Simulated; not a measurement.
**TiGe$_{2}$: single-point calculation**

TiGe$_{2}$ (6 atoms in the cell), computed with DFT PBEsol, scalar-relativistic, plane waves, PAW, no spin polarisation.

The structure derives from an entry of the Crystallography Open Database.

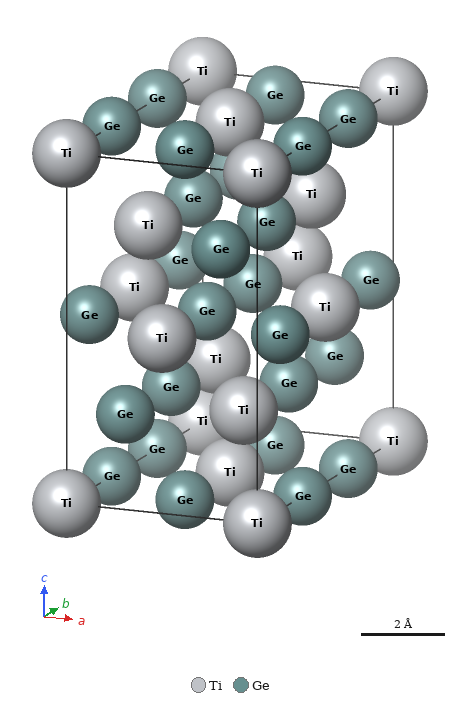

Figure 1. The input geometry (spheres-only view of the cell 4 times as large as that of the calculation, set on its symmetry axes, seen slightly off an axis).

**Input file**
```yaml
crystal:
  lattice:
    - [0.0, 4.3662649895, 4.2629633783]
    - [2.4961976186, 0.0, 4.2629633783]
    - [2.4961976186, 4.3662649895, 0.0]
  atoms:
    - { symbol: Ti, position: [0.0, 0.0, 0.0] }
    - { symbol: Ti, position: [0.25, 0.25, 0.25] }
    - { symbol: Ge, position: [0.6683267701, 0.6683267701, 0.3316732299] }
    - { symbol: Ge, position: [0.3316732299, 0.3316732299, 0.6683267701] }
    - { symbol: Ge, position: [0.5816732299, 0.5816732299, 0.9183267701] }
    - { symbol: Ge, position: [0.9183267701, 0.9183267701, 0.5816732299] }
basis:
  ecutwfc: 420
kpoints:
  mp_grid: { grid: [10, 10, 10] }
hamiltonian:
  xc: pbesol
scf:
  occupations: { method: gaussian, width: 0.15 }
output:
  forces: true
  stress: true
  eigenvalues: true
  write_density: true
  write_potential: true
  elf: true
  volumetric_format: npy
```

Hardware: 2 threads of Arm Neoverse V1, 24 GiB of memory available, shared host.

Command:
```bash
dft run input.yaml --threads 2 --pin off --max-ram 5120MiB --backend cpu --events-out ev --progress --plain --runs-dir out
```

**Log**
```
Engine: dft, aarch64-unknown-linux-gnu
Pseudopotentials: kind: paw
Pseudopotential: Ti, paw, valence charge 12, recommended cutoff 420 eV (normal), Ti.paw
Pseudopotential: Ge, paw, valence charge 14, recommended cutoff 420 eV (normal), Ge.paw
Functional definition: PBEsol
  exchange = pbesol_x
  correlation = pbesol_c
Crystal: 6 atoms, lattice volume = 92.925 Å³
Basis set: ecut = 420 eV, 1841 PW (Γ), exchange–correlation on 90×72×72 points (8 copies of the dense FFT grid, shifted against one another)
Bands: 48, of which v1, the nominal top of the filled ones, is band 40 counted from 1 (39 counted from 0)
Symmetry: 8 space group operations
Space group: Fddd (ITA 70), of the structure as read, at distance tolerance 4.5e-5 Å
k-points: 171 of 1000
Non-local potential: Ti, projectors of the file, l = 0: 3, l = 1: 2, l = 2: 3, l = 3: 1
Non-local potential: Ge, projectors of the file, l = 0: 2, l = 1: 2, l = 2: 3, l = 3: 1
PAW form: soft (Blöchl's): semilocal exchange-correlation on the pseudo side does not see the compensation charge
PAW frozen core: Ti, regenerated for the run's functional, and the local potential with it (the file was generated under x = pbe(κ = 0.804, μ = 0.2195149727645171), c = pbe(β = 0.06672455060314922))
PAW frozen core: Ge, regenerated for the run's functional, and the local potential with it (the file was generated under x = pbe(κ = 0.804, μ = 0.2195149727645171), c = pbe(β = 0.06672455060314922))
PAW one-centre angular grid: Ti, 590 points (default); XC on 64 Gauss nodes
PAW one-centre angular grid: Ge, 590 points (default); XC on 64 Gauss nodes
Initial density: superposition of atomic densities (neutral atoms: chi_scale 0, normalization atom), corrected by the library's trained network
Initial wavefunctions: pseudopotential atomic-orbital guess
Functional: x = pbesol(κ = 0.804, μ = 0.12345679012345678), c = pbesol(β = 0.046)
SCF iter   1: F=—  HF=-21964.940411 eV  |F-HF|=—  |Δ(HF+E_count)|=         —  Δρ=3.87e-3  dr2=8.22e-3  ethr=1.77e-3  ⟨swp⟩=5.7  Hψ=32768  notcnv=0
preconditioner: auto → Kerker (q_TF=auto, 2.661 Å⁻¹)  [metal: Δε(μ)=0.009 eV  Ē_g=21.493 eV  σ=0.150 eV  W_gap=0.03  n_scr=34 (ndim 8)  ℏωp=33.6 eV  f_vac=0.000  D(μ)=2.06/eV (n_scr^D=12)]
SCF iter   2: F=—  HF=-21964.937857 eV  |F-HF|=—  |Δ(HF+E_count)|=   2.55e-3  Δρ=1.90e-3  dr2=2.16e-3  ethr=1.03e-5  ⟨swp⟩=2.0  Hψ=15056  notcnv=0
SCF iter   3: F=—  HF=-21964.937737 eV  |F-HF|=—  |Δ(HF+E_count)|=   1.21e-4  Δρ=7.71e-4  dr2=6.16e-4  ethr=2.70e-6  ⟨swp⟩=2.7  Hψ=13219  notcnv=0
SCF iter   4: F=—  HF=-21964.937648 eV  |F-HF|=—  |Δ(HF+E_count)|=   8.83e-5  Δρ=2.12e-4  dr2=7.25e-5  ethr=7.70e-7  ⟨swp⟩=2.1  Hψ=10354  notcnv=0
SCF iter   5: F=—  HF=-21964.937627 eV  |F-HF|=—  |Δ(HF+E_count)|=   2.15e-5  Δρ=4.52e-5  dr2=1.45e-6  ethr=9.06e-8  ⟨swp⟩=2.0  Hψ=9934  notcnv=0
SCF iter   6: F=-21964.937627 eV  HF=-21964.937627 eV  |F-HF|=4.25e-8  |Δ(HF+E_count)|=   1.43e-7  Δρ=8.80e-6  dr2=8.08e-8  ethr=1.25e-10  ⟨swp⟩=8.9  Hψ=50268  notcnv=0
SCF 1 converged in 6 iterations: F = -21964.937627 eV  dr2 = 8.08e-8
  greatest PAW one-centre occupation: 0.999 electrons in one spin orbital (limit 2), on the Ti atom at site 1 (counted from 0), in its partial waves of l = 0
SCF converged after 6 iterations
Free energy (F): -21964.937627 eV
Harris-Foulkes:  -21964.937627 eV  (|F-HF|=4.25e-8)
Internal energy: -21964.914370 eV  (E = F + TS)
E sigma→0 (E₀):  -21964.925998 eV
Entropy (-TS):   -0.023257 eV (-3.876 meV/atom)
Fermi energy:    14.191535 eV
--- Per-component energies (eV) ---
  E_band       = -565.596192
  E_kinetic    = 1000.024998
  E_local      = -9454.874345  (includes V_loc(G=0)·N_el)
  E_nonlocal   = 1698.392613
  E_hartree    = 4146.457426
  E_xc         = -500.131292
  E_vxc        = -510.964868  (∫ρ·V_xc dr)
  E_paw        = -9960.088663  (= ΣΔE_a)
  E_vpaw       = -1591.089608  (= ΣTr[D̂ρ^β])
  E_aug_tail   = 0.001252  (compensation charges beyond the density's cutoff)
  E_ewald      = -8898.646872
  E_core_change = 3.950514  (= ΣΔE_core)
  E_smearing   = -0.023257  (= −TS)
  E_closure    = 0.000000  (closes the sum)
  Σ components = -21964.937627   (vs F -21964.937627, Δ=0.00e0)
--- Forces (eV/Å), atoms counted from 1 ---
  atom   1  Ti     0.00000000    -0.00000000     0.00000000
  atom   2  Ti    -0.00000000     0.00000000    -0.00000000
  atom   3  Ge     0.00000000    -0.00000000     0.00055278
  atom   4  Ge     0.00000000    -0.00000000    -0.00055278
  atom   5  Ge     0.00000000     0.00000000    -0.00055278
  atom   6  Ge     0.00000000     0.00000000     0.00055278
  max |Σ_I F_I| component: 0.00e0 eV/Å
--- Stress (GPa, compression-positive) ---
        0.007200      -0.000000      -0.000000
       -0.000000       0.011143       0.000000
       -0.000000       0.000000       0.026420
  P = ⅓ Tr σ = 0.0149 GPa (0.149 kbar)
--- Band table (eV; the first three rows and the last of 171) ---
  k-point 0: bands = ["-42.2109", "-42.1918", "-18.6615", "-18.6601", "-18.6156", "-18.6026", "-18.5755", "-18.5706", "-10.2644", "-10.2379", "-10.2090", "-10.1895", "-10.1646", "-10.1558", "-10.1549", "-10.1422", "-10.1374", "-10.1360", "-10.1198", "-10.0991", "-10.0951", "-10.0932", "-10.0885", "-10.0870", "-10.0677", "-10.0676", "-10.0541", "-10.0109", "1.1756", "6.6508", "7.1730", "9.0430", "9.2068", "9.6657", "10.4745", "11.5659", "12.1954", "12.2254", "12.4596", "12.7005", "13.3013", "15.8911", "16.5652", "16.7178", "17.0972", "17.2807", "17.5569", "17.5598"]
  k-point 1: bands = ["-42.2105", "-42.1921", "-18.6620", "-18.6593", "-18.6168", "-18.6024", "-18.5756", "-18.5710", "-10.2645", "-10.2408", "-10.2078", "-10.1839", "-10.1743", "-10.1607", "-10.1490", "-10.1453", "-10.1390", "-10.1307", "-10.1208", "-10.1002", "-10.0938", "-10.0912", "-10.0890", "-10.0858", "-10.0671", "-10.0623", "-10.0553", "-10.0127", "1.2740", "6.5251", "6.9927", "8.3902", "9.6102", "9.9773", "10.5588", "11.6919", "11.7483", "12.2246", "12.7416", "12.9567", "13.2898", "15.8121", "16.5546", "16.7145", "16.9495", "16.9675", "17.2578", "17.6035"]
  k-point 2: bands = ["-42.2095", "-42.1931", "-18.6641", "-18.6563", "-18.6202", "-18.6015", "-18.5772", "-18.5708", "-10.2643", "-10.2453", "-10.2083", "-10.1867", "-10.1741", "-10.1703", "-10.1520", "-10.1432", "-10.1389", "-10.1267", "-10.1171", "-10.1006", "-10.0951", "-10.0902", "-10.0857", "-10.0800", "-10.0653", "-10.0594", "-10.0517", "-10.0177", "1.5639", "6.2368", "6.4288", "7.8891", "9.6330", "10.2479", "10.9162", "11.3744", "12.0679", "12.5331", "12.9270", "13.1380", "13.6048", "15.5621", "16.4035", "16.5223", "16.6875", "16.8472", "17.0786", "17.6634"]
  k-point 170: bands = ["-42.2013", "-42.2013", "-18.6457", "-18.6457", "-18.6202", "-18.6202", "-18.5796", "-18.5796", "-10.2541", "-10.2541", "-10.1927", "-10.1927", "-10.1910", "-10.1910", "-10.1546", "-10.1546", "-10.1419", "-10.1419", "-10.1007", "-10.1007", "-10.0882", "-10.0882", "-10.0705", "-10.0705", "-10.0652", "-10.0652", "-10.0311", "-10.0311", "3.0800", "3.0800", "7.8043", "7.8043", "9.5617", "9.5617", "11.8071", "11.8071", "11.8104", "11.8104", "13.3526", "13.3526", "15.3468", "15.3468", "16.6173", "16.6173", "17.0720", "17.0720", "17.1623", "17.1623"]
```

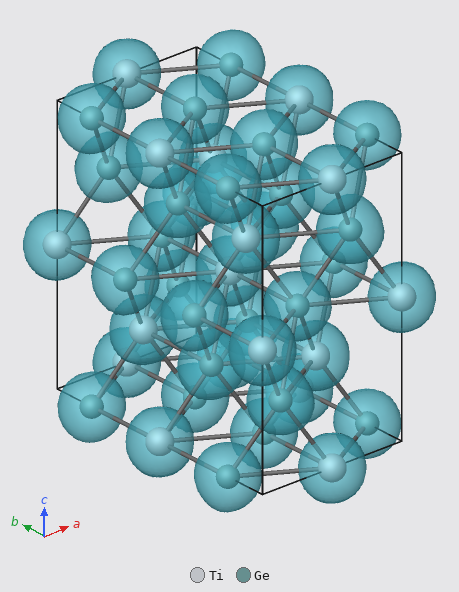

Figure 2. Isosurface of the valence electron density at 0.5 e/Å³ (cyan), seen at an oblique angle. Sticks mark near contacts. The outline is the cell set on symmetry axes. At this value the density breaks into separate islands; it holds about 75 % of the electrons treated as valence (semicore included). It is pinched off along the Ti–Ge (2.61 Å), Ge–Ge (2.62 Å), Ti–Ge (2.83 Å) and Ti–Ge (2.88 Å) contacts. On the grid the lowest density along these lines, outside the cores, is 0.31 e/Å³ (Ti–Ge, 2.61 Å), 0.35 e/Å³ (Ge–Ge, 2.62 Å), 0.22 e/Å³ (Ti–Ge, 2.83 Å) and 0.22 e/Å³ (Ti–Ge, 2.88 Å). Core electrons are frozen (PAW), so the fields are smoothed inside the atomic spheres.

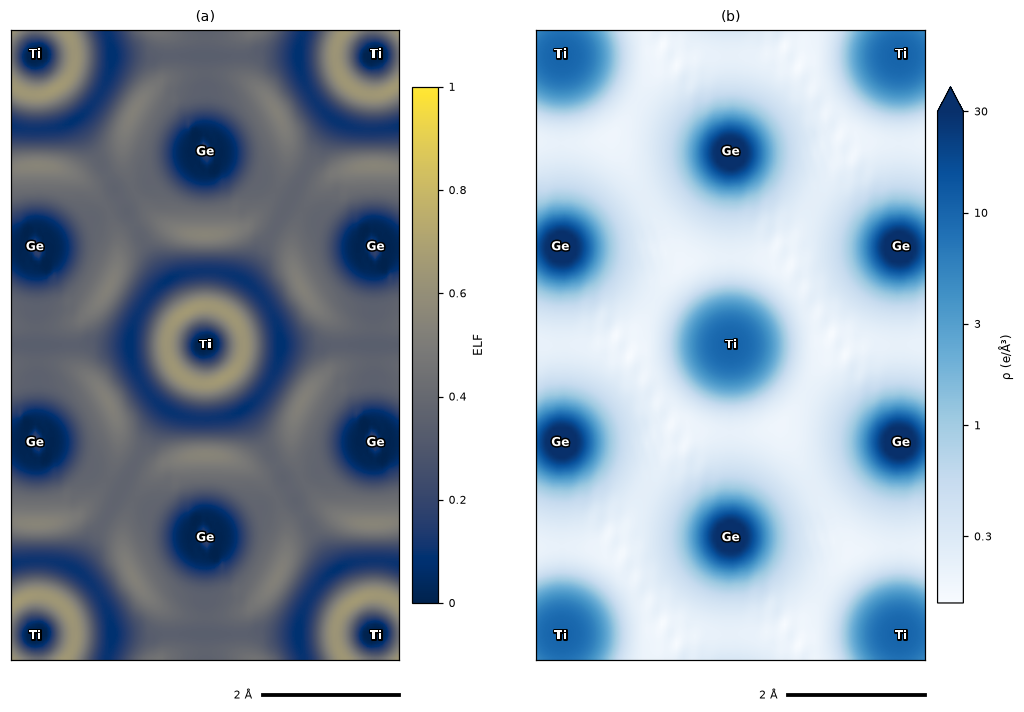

Figure 3. (a) ELF; (b) valence charge density (pseudo) on the (001) plane of the conventional cell. Ti–Ge (2.83 Å): the density is about 0.23 e/Å³ at the midpoint; the ELF is about 0.40 at the midpoint (no shared electron pair). Ti–Ge (2.88 Å): ρ at the midpoint is about 0.22 e/Å³; the ELF is about 0.40 at the midpoint (no shared electron pair). Away from the nuclei the density in this plane falls to 0.15 e/Å³ at its lowest. The strong features right at Ti lie inside the PAW spheres (semicore, d or f shells) and say nothing about bonding.

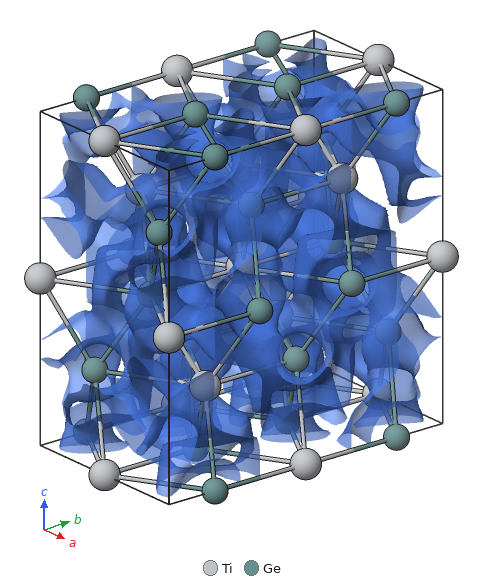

Figure 4. Isosurface of the ELF at 0.4 (blue), seen at an oblique angle. Core shells and regions of very low density are left out. Sticks mark near contacts. The outline is the cell set on symmetry axes. Values along the shortest contacts: Ti–Ge (2.61 Å): the ELF is about 0.40 at the midpoint; no shared electron pair. Ge–Ge (2.62 Å): the ELF is about 0.55 at the midpoint (no shared electron pair).

**Key numbers**

- outcome: converged
- space group (tolerance 0.01 Å): Fddd (70)
- electrons treated: 80
- free energy: −21964.9376 eV
- Fermi energy: 14.192 eV
- gap on the k-point mesh: none (metallic)
- pressure: 0.01 GPa
- largest force (length of the vector): 0.001 eV/Å
- wall time: 34 s (CPU time 67 s)
- peak memory: 0.77 GiB
